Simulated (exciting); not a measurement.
SrAs2O6, space group P-31m, O K edge of atom 4, with 2 As at 1.84 Å (bent, 100°, site symmetry m); the tensor is averaged over the atoms equivalent by symmetry. Method: exciting, all-electron LAPW+lo, LDA, exchange and screened direct term (singlet BSE), 3×3×3 shifted k points, 43 conduction bands, |G+q| up to 3 bohr⁻¹, full RPA screening with nempty = 75, Lorentzian half width 0.45 eV.

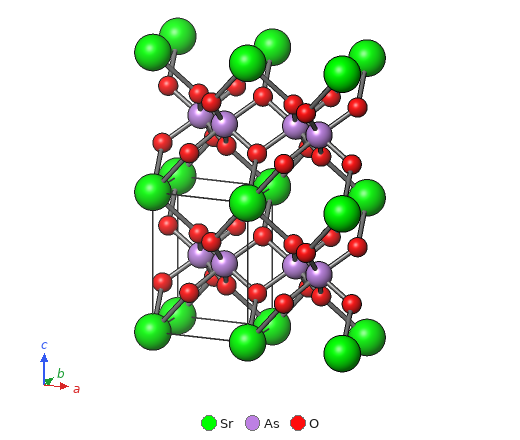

The structure (strontium green, arsenic purple, oxygen red). 2×1×2 cells are drawn. Some periodic images of atoms are drawn too.

```xyz
9
Lattice="4.8785 0.0000 0.0000 -2.4393 4.2249 0.0000 0.0000 0.0000 5.4511" Properties=species:S:1:pos:R:3 pbc="T T T"
Sr    0.0000    0.0000    0.0000
As    2.4393    1.4083    2.7255
As    0.0000    2.8166    2.7255
O     3.0073    0.0000    3.7645
O     1.8712    0.0000    1.6866
O     1.5037    2.6044    1.6866
O     0.9356    1.6205    3.7645
O    -0.9356    1.6205    1.6866
O    -1.5037    2.6044    3.7645
```

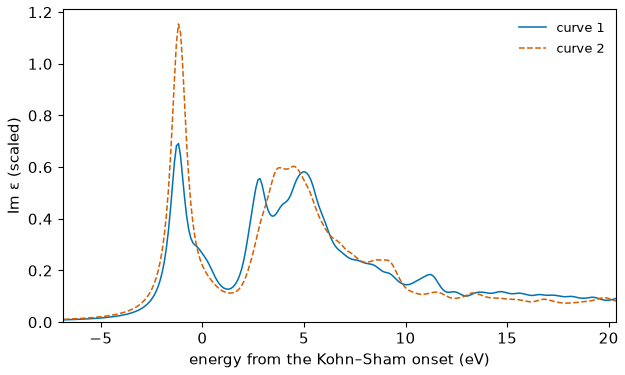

Energy from the Kohn–Sham onset, core level to the lowest empty state found on the meshes used; scaled to the maximum of the polarisation mean.

Question: The curves are the diagonal elements of Im ε for ε ∥ c and ⊥ c. Which is which?

Curve 1: ε ∥ c, maxima -1.2 eV (0.69), 2.8 eV (0.56) and 5.0 eV (0.58); 2 lower ones aren't listed. Curve 2: ε ⊥ c, maxima -1.2 eV (1.15) and 4.5 eV (0.60). A K edge probes the empty p states along ε, which follow the bonds' lengths and directions.

Wall times in the study that this comes from, which may hold more runs than are used here (exciting, LDA, LAPW, SrAs2O6, 9 atoms, k-mesh 3×3×3), all on 2 MPI ranks of Arm Neoverse V1, shared host:

| run | empty bands | runs | wall time |
| --- | --- | --- | --- |
| SCF | – | 2 | 4.8 to 5 min each |
| core-level BSE | 43 | 1 | 35 min |

Each time is that of one step. Some steps read the files of earlier runs, which need not all be listed here.

[Banner, clock and machine lines of the logs are left out without a mark of their own.]

[Logs are printed without paths, hosts, clocks, repeated set-up lines and the standing remarks that a program may print on its own settings, such as how far it seeks lower states.]

[Hosts, paths, dates, database ids (printed as entryN), source tags and the programs' standing remarks are cut or masked in the printed files.]
